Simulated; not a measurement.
# Charge states of Zn_i in ZnS

A Zn interstitial, placed in a void with 6 neighbours (Zn_i) in ZnS (F4̄3m), in a supercell of 54 atoms. The total energies were computed with r²SCAN. Zero on the horizontal axis is the valence edge.

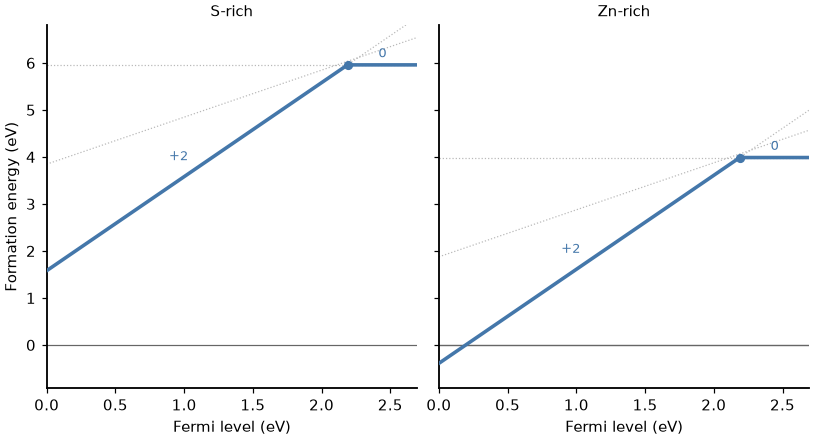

From the valence edge to the conduction edge the lowest charge state goes +2 → 0. The transition level is ε(+2/0) = 2.19 eV above the valence edge. +1 is never the lowest state: the defect goes from +2 straight to 0, which is called negative-U behaviour. Going from S-rich to Zn-rich conditions lowers all formation energies by 1.97 eV and leaves the transition levels where they are. Dotted lines continue the other charge states. Under Zn-rich conditions the energy falls below zero for some positions of the Fermi level, where the crystal would take up the defect by itself. Compounds other than the host aren't considered in these limits. Charge states from +2 to −1 were run. In charge state −1 carriers would sit in a band of the host, so it is left out. Only this site was run; in some charge states another one may be lower. Charged states carry corrections for the periodic images and the potential's zero, of up to 1.13 eV. The gap is 2.70 eV in r²SCAN, as a rule still less than the measured one.

Measured cost of this study's runs, whether or not they are used above, on shared hosts:

| run | level | formula | atoms | charge | k-mesh | cutoff | hardware | runs | wall time |
| --- | --- | --- | --- | --- | --- | --- | --- | --- | --- |
| cell relaxation | r2SCAN | ZnS | 2 | 0 | 9×9×9 | 500 eV | 1 × NVIDIA GB200 (shared by up to 2 runs) with 32 threads of Arm Neoverse V2 | 1 | 1.8 s |
| SCF | r2SCAN | ZnS | 2 | 0 | 9×9×9 | 500 eV | 1 × NVIDIA GB200 (shared by up to 2 runs) with 32 threads of Arm Neoverse V2 | 1 | 1.5 s |
| SCF | r2SCAN | ZnS | 54 | 0 | 1×1×1 | 500 eV | 1 × NVIDIA GB200 (shared by up to 2 runs) with 32 threads of Arm Neoverse V2 | 2 | 1.2 to 1.7 s each |
| relaxation of atoms | r2SCAN, spin-polarised | Zn28S27 | 55 | -1 | 1×1×1 | 500 eV | 1 × NVIDIA GB200 (shared by up to 2 runs) with 32 threads of Arm Neoverse V2 | 1 | 21 s |
| relaxation of atoms | r2SCAN | Zn28S27 | 55 | 0 | 1×1×1 | 500 eV | 1 × NVIDIA GB200 (shared by up to 2 runs) with 32 threads of Arm Neoverse V2 | 1 | 9.6 s |
| relaxation of atoms | r2SCAN, spin-polarised | Zn28S27 | 55 | +1 | 1×1×1 | 500 eV | 1 × NVIDIA GB200 (shared by up to 2 runs) with 32 threads of Arm Neoverse V2 | 1 | 14 s |
| relaxation of atoms | r2SCAN | Zn28S27 | 55 | +2 | 1×1×1 | 500 eV | 1 × NVIDIA GB200 (shared by up to 2 runs) with 32 threads of Arm Neoverse V2 | 1 | 9.4 s |
| relaxation of atoms | r2SCAN | ZnS | 2 | 0 | 3×3×3 | 500 eV | 1 × NVIDIA GB200 (shared by up to 2 runs) with 32 threads of Arm Neoverse V2 | 1 | 2.4 s |
| SCF and fields at the nuclei, from a saved state | r2SCAN, spin-polarised | Zn28S27 | 55 | -1 | 2×2×2 | 500 eV | 1 × NVIDIA GB200 (shared by up to 2 runs) with 32 threads of Arm Neoverse V2 | 1 | 9.2 s |
| SCF, from a saved state | r2SCAN | Zn28S27 | 55 | 0 | 2×2×2 | 500 eV | 1 × NVIDIA GB200 (shared by up to 2 runs) with 32 threads of Arm Neoverse V2 | 1 | 3.7 s |
| SCF and fields at the nuclei, from a saved state | r2SCAN, spin-polarised | Zn28S27 | 55 | +1 | 2×2×2 | 500 eV | 1 × NVIDIA GB200 (shared by up to 2 runs) with 32 threads of Arm Neoverse V2 | 1 | 8.8 s |
| SCF, from a saved state | r2SCAN | Zn28S27 | 55 | +2 | 2×2×2 | 500 eV | 1 × NVIDIA GB200 (shared by up to 2 runs) with 32 threads of Arm Neoverse V2 | 1 | 3.5 s |
| SCF and bands | r2SCAN | ZnS | 2 | 0 | 6×6×6 | 500 eV | 1 × NVIDIA GB200 (shared by up to 2 runs) with 32 threads of Arm Neoverse V2 | 1 | 2 s |
| place-levels (post-processing) | r2SCAN | Zn28S27 | 55 | 0 | – | – | 32 threads of Arm Neoverse V2 | 1 | 0.2 s |

Each time is that of one step. Some steps read the files of earlier runs, which need not all be listed here.
